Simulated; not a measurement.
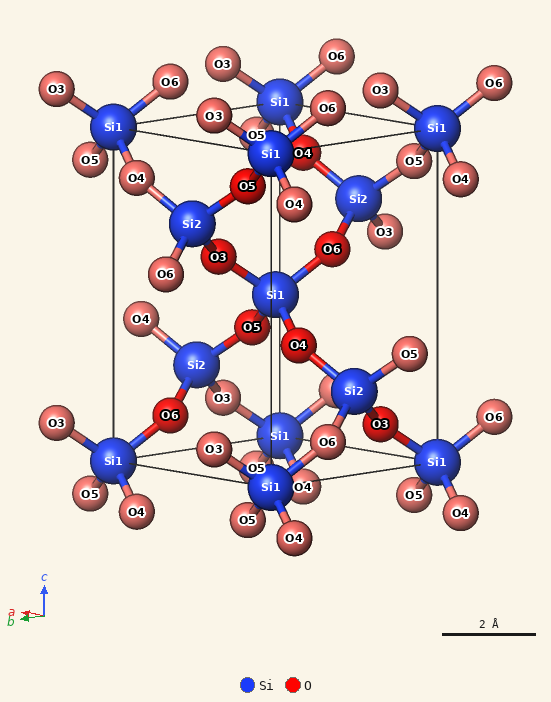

Figure 1. The structure (ball-and-stick view of the cell 2 times as large as that of the calculation, set on its symmetry axes, seen at an oblique angle; neighbours outside the cell are drawn fainter; atoms are numbered from 1 in the order of the input). An atom can appear more than once, as a periodic image. Near neighbours in the periodic cell (some may lie outside the picture): Si has 4 O at 1.61 Å; O has 2 Si at 1.61 Å.

# Single-point calculation, with input and output: SiO2

The run: single-point calculation of SiO2 (I-42d, 6 atoms in the cell). Method and program: DFT r2SCAN, scalar-relativistic, plane waves, PAW, no spin polarisation.

The structure derives from a Materials Project entry. Figures and captions count atoms from 1; the log counts them from 0 in places.

### Output
```
Engine: dft, x86_64-unknown-linux-gnu
Pseudopotentials: kind: paw
Pseudopotential: Si, paw, valence charge 4, recommended cutoff 500 eV (meta_gga), Si.paw
Pseudopotential: O, paw, valence charge 6, recommended cutoff 500 eV (meta_gga), O.paw
Functional definition: r2SCAN
  parameter k0 = 0.174
  parameter k1 = 0.065
  parameter a1 = 4.9479
  exchange = r2scan_x(k0 = k0, k1 = k1, a1 = a1)
  correlation = r2scan_c
Crystal: 6 atoms, lattice volume = 89.739 Å³
Basis set: ecut = 500 eV, 2269 PW (Γ), exchange–correlation on 160×160×160 points (64 copies of the dense FFT grid, shifted against one another)
Bands: 22, of which v1, the nominal top of the filled ones, is band 16 counted from 1 (15 counted from 0)
Symmetry: 8 space group operations
Space group: I-42d (ITA 122), of the structure as read, at distance tolerance 4.5e-5 Å
k-points: 30 of 216 (time reversal used)
Non-local potential: Si, projectors of the file, l = 0: 2, l = 1: 2, l = 2: 2
Non-local potential: O, projectors of the file, l = 0: 2, l = 1: 2, l = 2: 1
PAW form: soft (Blöchl's): semilocal exchange-correlation on the pseudo side does not see the compensation charge
PAW frozen core: Si, regenerated for the run's functional (the file was generated under x = pbe(κ = 0.804, μ = 0.2195149727645171), c = pbe(β = 0.06672455060314922))
PAW frozen core: O, regenerated for the run's functional (the file was generated under x = pbe(κ = 0.804, μ = 0.2195149727645171), c = pbe(β = 0.06672455060314922))
PAW one-centre angular grid: Si, 302 points (default); XC on 160 Gauss nodes
PAW one-centre angular grid: O, 302 points (default); XC on 160 Gauss nodes
Initial density: superposition of atomic densities (neutral atoms: chi_scale 0, normalization atom), corrected by the library's trained network
Initial wavefunctions: pseudopotential atomic-orbital guess
Functional: x = r2scan, c = r2scan; τ floored in thin density (d = 2e-4 eV/Å³)
SCF iter   1: F=—  HF=-3559.992366 eV  |F-HF|=—  |Δ(HF+E_count)|=         —  Δρ=7.01e-3  dr2=4.36e-2  dr2_τ=5.32e-1  ethr=1.77e-3  ⟨swp⟩=6.5  Hψ=3944  notcnv=0
preconditioner: auto → none  [insulator: Δε(μ)=6.597 eV  Ē_g=17.895 eV  σ=0.100 eV  W_gap=1.00  n_scr=14 (ndim 8)  ℏωp=22.2 eV  f_vac=0.252  D(μ)=0.00/eV (n_scr^D=0)  ε∞_Penn≈2.5]
SCF iter   2: F=—  HF=-3560.158734 eV  |F-HF|=—  |Δ(HF+E_count)|=   1.66e-1  Δρ=4.30e-3  dr2=6.54e-3  dr2_τ=1.39e-3  ethr=1.36e-4  ⟨swp⟩=2.1  Hψ=1511  notcnv=0  defer=51
SCF iter   3: F=—  HF=-3560.158541 eV  |F-HF|=—  |Δ(HF+E_count)|=   1.93e-4  Δρ=1.39e-3  dr2=9.18e-4  dr2_τ=1.09e-4  ethr=2.05e-5  ⟨swp⟩=2.0  Hψ=1089  notcnv=0  defer=21
automatic band count: iteration 3 solves 21 bands in place of 22: the levels show a gap, and the empty bands left out lie too high to hold charge; the band table lists the bands solved (type scf.n_extra_bands for more)
SCF iter   4: F=—  HF=-3560.158524 eV  |F-HF|=—  |Δ(HF+E_count)|=   1.77e-5  Δρ=2.24e-4  dr2=3.12e-5  dr2_τ=2.82e-6  ethr=2.87e-6  ⟨swp⟩=3.0  Hψ=1209  notcnv=0  defer=21
SCF iter   5: F=—  HF=-3560.158513 eV  |F-HF|=—  |Δ(HF+E_count)|=   1.11e-5  Δρ=5.71e-5  dr2=2.25e-6  dr2_τ=1.40e-7  ethr=9.76e-8  ⟨swp⟩=2.1  Hψ=1079  notcnv=0  defer=21
SCF iter   6: F=—  HF=-3560.158513 eV  |F-HF|=—  |Δ(HF+E_count)|=   3.86e-7  Δρ=1.38e-5  dr2=1.35e-7  dr2_τ=4.21e-9  ethr=7.02e-9  ⟨swp⟩=3.0  Hψ=1207  notcnv=0  defer=21
SCF iter   7: F=-3560.158513 eV  HF=-3560.158513 eV  |F-HF|=6.41e-11  |Δ(HF+E_count)|=   2.77e-8  Δρ=8.07e-7  dr2=3.09e-10  dr2_τ=6.48e-11  ethr=3.13e-10  ⟨swp⟩=8.7  Hψ=2939  notcnv=0
SCF 1 converged in 7 iterations: F = -3560.158513 eV  dr2 = 3.09e-10
  greatest PAW one-centre occupation: 0.869 electrons in one spin orbital (limit 2), on the O atom at site 5 (counted from 0), in its partial waves of l = 0
SCF converged after 7 iterations
Free energy (F): -3560.158513 eV
Harris-Foulkes:  -3560.158513 eV  (|F-HF|=6.41e-11)
Internal energy: -3560.158513 eV  (E = F + TS)
E sigma→0 (E₀):  -3560.158513 eV
Fermi energy:    3.606826 eV
--- Per-component energies (eV) ---
  E_band       = -212.269620
  E_kinetic    = 810.234606
  E_local      = -2349.376020  (includes V_loc(G=0)·N_el)
  E_nonlocal   = 236.037125
  E_hartree    = 873.098990
  E_xc         = -400.047019
  E_vxc        = -529.737122  (∫ρ·V_xc dr)
  E_paw        = -1683.822633  (= ΣΔE_a)
  E_vpaw       = -159.138641  (= ΣTr[D̂ρ^β])
  E_aug_tail   = 0.004152  (compensation charges beyond the density's cutoff)
  E_vtau       = 33.508791  (kinetic-family band-sum trace: ∫τ·v_τ [+ j·A + Jᵃ·Aᵃ] dr)
  E_ewald      = -1046.007085
  E_core_change = -0.280630  (= ΣΔE_core)
  E_smearing   = -0.000000  (= −TS)
  E_closure    = -0.000000  (closes the sum)
  Σ components = -3560.158513   (vs F -3560.158513, Δ=0.00e0)
--- Forces (eV/Å), atoms counted from 1 ---
  atom   1  Si     0.00000000    -0.00000000     0.00000000
  atom   2  Si     0.00000000     0.00000000    -0.00000000
  atom   3  O      0.00694650     0.00000000     0.00000000
  atom   4  O      0.00000000     0.00694650    -0.00000000
  atom   5  O     -0.00000000    -0.00694650     0.00000000
  atom   6  O     -0.00694650     0.00000000     0.00000000
  max |Σ_I F_I| component: 1.56e-17 eV/Å
--- Stress (GPa, compression-positive) ---
        0.017688       0.000000       0.000000
        0.000000       0.017688       0.000000
        0.000000       0.000000       0.052329
  P = ⅓ Tr σ = 0.0292 GPa (0.292 kbar)
--- Band table (eV; the first three rows and the last of 30) ---
  k-point 0: bands = ["-19.8501", "-17.8040", "-17.8040", "-17.7446", "-8.9493", "-5.2489", "-5.2489", "-4.9815", "-2.2520", "-1.8168", "-1.2867", "-1.2867", "-1.2350", "-0.3661", "0.3334", "0.3334", "6.8792", "10.0600", "12.0232", "12.0427", "12.0427"]
  k-point 1: bands = ["-19.7374", "-17.9780", "-17.8100", "-17.7580", "-8.6710", "-5.4860", "-5.1106", "-4.8440", "-2.3224", "-1.7223", "-1.5938", "-1.3376", "-1.2991", "-0.3291", "0.2491", "0.2539", "7.4615", "10.4264", "11.2978", "11.7079", "12.7312"]
  k-point 2: bands = ["-19.4169", "-18.4144", "-17.8188", "-17.7885", "-7.9387", "-6.0928", "-4.7891", "-4.6262", "-2.4592", "-2.0747", "-1.6565", "-1.6262", "-1.1229", "-0.3559", "0.0582", "0.0940", "8.8356", "10.8566", "11.1008", "11.4991", "12.6323"]
  k-point 29: bands = ["-18.9322", "-18.9322", "-17.8355", "-17.8355", "-6.8049", "-6.8049", "-4.6584", "-4.6584", "-2.1893", "-2.1893", "-1.7700", "-1.7700", "-1.1686", "-1.1686", "0.0089", "0.0089", "9.9565", "9.9565", "11.4855", "11.4855", "12.9803"]
```

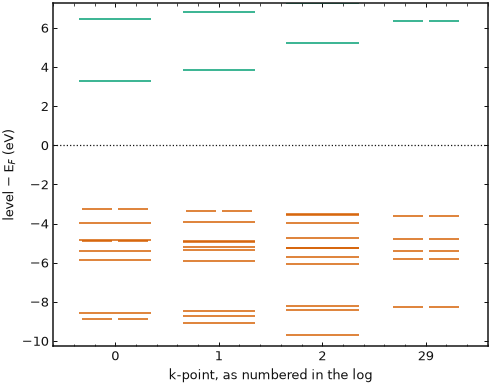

Figure 2. Kohn–Sham levels near the Fermi level (dotted) at the few k-points that the log prints; levels within 0.02 eV of each other stand side by side. Among these points the highest filled and lowest empty levels are 6.55 eV apart, which is the gap on the mesh.

This output came from the following input.

### Input
```yaml
crystal:
  lattice:
    - [-2.4772904627, 2.4772904627, 3.6556712422]
    - [2.4772904627, -2.4772904627, 3.6556712422]
    - [2.4772904627, 2.4772904627, -3.6556712422]
  atoms:
    - { symbol: Si, position: [0.0, 0.0, 0.0] }
    - { symbol: Si, position: [0.75, 0.25, 0.5] }
    - { symbol: O, position: [0.375, 0.22178613, 0.34678613] }
    - { symbol: O, position: [0.97178613, 0.625, 0.84678613] }
    - { symbol: O, position: [0.77821387, 0.125, 0.15321387] }
    - { symbol: O, position: [0.875, 0.02821387, 0.65321387] }
basis:
  ecutwfc: 500
kpoints:
  mp_grid: { grid: [6, 6, 6] }
hamiltonian:
  xc: r2scan
scf:
  occupations: { method: gaussian, width: 0.1 }
output:
  forces: true
  stress: true
  eigenvalues: true
```

Launched with:
```bash
dft run input.yaml --threads 2 --pin off --max-ram 5120MiB --backend cpu --events-out ev --progress --plain --runs-dir out
```

### Summary

```json
{"quantity": "outcome", "value": "converged"}
{"quantity": "space group (tolerance 0.01 Å)", "value": "I-42d (122)"}
{"quantity": "electrons treated", "value": "32"}
{"quantity": "free energy", "value": "−3560.1585 eV"}
{"quantity": "Fermi energy", "value": "3.607 eV"}
{"quantity": "gap on the k-point mesh", "value": "6.55 eV"}
{"quantity": "pressure", "value": "0.03 GPa"}
{"quantity": "largest force (length of the vector)", "value": "0.007 eV/Å"}
{"quantity": "hardware", "value": "2 threads of Intel Xeon (Sapphire Rapids), 32 GiB of memory available, shared host"}
{"quantity": "wall time", "value": "5.2 s (CPU time 9.1 s)"}
{"quantity": "peak memory", "value": "0.65 GiB"}
```
